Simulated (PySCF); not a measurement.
# CH3N (methanimine): r2SCAN/STO-6G

What is the energy change on altering one bond length of CH3N (methanimine) at r2SCAN/STO-6G? The job is set up through a Python script.

The results are computed with PySCF 2.14.0.

**What was measured.**

NIST CCCBDB quotes, for the gas: dipole moment 2 D.

How close the calculation comes is told at the end.

## (1) The structure to begin with

CH3N has 5 atoms, charge 0, and is taken as a singlet. SMILES: `C=N`. The coordinates come from a PBE0-D4/def2-TZVP relaxation.

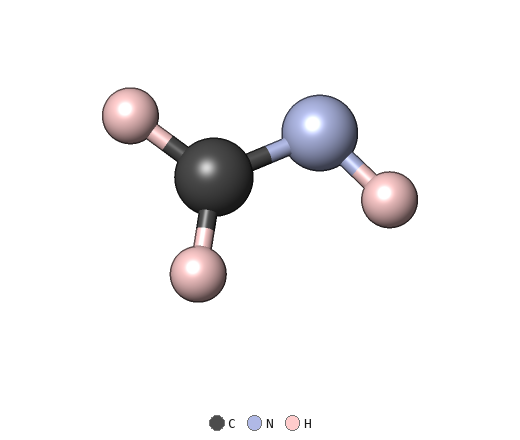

Viewed from a chosen angle; carbon dark grey, nitrogen light blue, hydrogen pink.

## (2) A single-point energy at r2SCAN/STO-6G

Input file input.py:

```python
from pyscf import gto, dft

system = gto.M(
    atom=[
    ('C', (-0.037200, -0.386500, 0.038000)),
    ('N', (0.623200, 0.654300, -0.225900)),
    ('H', (-1.090200, -0.400600, 0.342700)),
    ('H', (0.457500, -1.356900, -0.036200)),
    ('H', (0.046700, 1.489800, -0.118600)),
],
    charge=0,
    basis='sto-6g',
    verbose=3,
    max_memory=1860,
)

mf = dft.RKS(system)
mf.xc = 'r2scan'
mf.grids.level = 5
mf.conv_tol = 1e-10
mf.kernel()
if not mf.converged:
    mf = mf.newton().run(mf.mo_coeff, mf.mo_occ)

e_tot = mf.e_tot
print(f'total energy: {e_tot:.8f} hartree')
```

The run is started by

```sh
$ OMP_NUM_THREADS=1 python input.py
```

Log:

```text
converged SCF energy = -94.2683727281816
total energy: -94.26837273 hartree
```

It took 2.5 s on 1 thread of Arm Neoverse V2, shared host; peak memory 0.17 GiB.

## (3) The distorted shape

Input file run.py:

```python
from pyscf import gto, dft

molecule = gto.M(
    atom=[
    ('C', (0.423974, -1.054863, -0.047835)),
    ('N', (1.084374, -0.014063, -0.311735)),
    ('H', (-0.629026, -1.068963, 0.256865)),
    ('H', (0.918674, -2.025263, -0.122035)),
    ('H', (0.046700, 1.489800, -0.118600)),
],
    spin=0,
    verbose=4,
    max_memory=1860,
    basis='sto-6g',
)

mf = dft.RKS(molecule)
mf.xc = 'r2scan'
mf.conv_tol = 1e-10
mf.grids.level = 5
mf.kernel()
if not mf.converged:
    mf = mf.newton().run(mf.mo_coeff, mf.mo_occ)

energy = mf.e_tot
print(f'total energy: {energy:.8f} hartree')
```

The run is started by

```sh
$ OMP_NUM_THREADS=1 python run.py
```

Log:

```text
PySCF version 2.14.0

[... 78 lines left out ...]
converged SCF energy = -94.1375780381074
total energy: -94.13757804 hartree
```

Run time: 3 s. Hardware: 1 thread of Arm Neoverse V2, shared host; peak memory 0.18 GiB.

## (4) Outcome

Level: r2SCAN/STO-6G.

```
                                                         quantity         value
                                        first shape: total energy  -94.26837 Eh
                                       first shape: dipole moment        1.76 D
                                         first shape: HOMO energy      -4.03 eV
                                         first shape: LUMO energy       1.34 eV
                                       first shape: HOMO–LUMO gap       5.37 eV
                                    distorted shape: total energy  -94.13758 Eh
                                   distorted shape: dipole moment        1.76 D
                                     distorted shape: HOMO energy      -4.24 eV
                                     distorted shape: LUMO energy      -0.65 eV
                                   distorted shape: HOMO–LUMO gap       3.59 eV
energy change with the N2–H5 bond stretched from 1.021 to 1.837 Å      3.559 eV
```

One bond (distorted shape) is far stretched, which a spin-restricted single reference describes badly; a broken-symmetry solution may lie lower. With the N2–H5 bond stretched from 1.021 to 1.837 Å the energy rises by 3.56 eV (343 kJ/mol). The first shape isn't relaxed at this level, so the change isn't measured from a minimum. A restricted reference can't describe the breaking bond well at this length. Mulliken charges (first shape) run from -0.31 on N2 to +0.19 on H5; they depend strongly on the basis. The measured dipole moment is 2.00 D (NIST CCCBDB); the computed value is 0.24 D (12 %) too low.
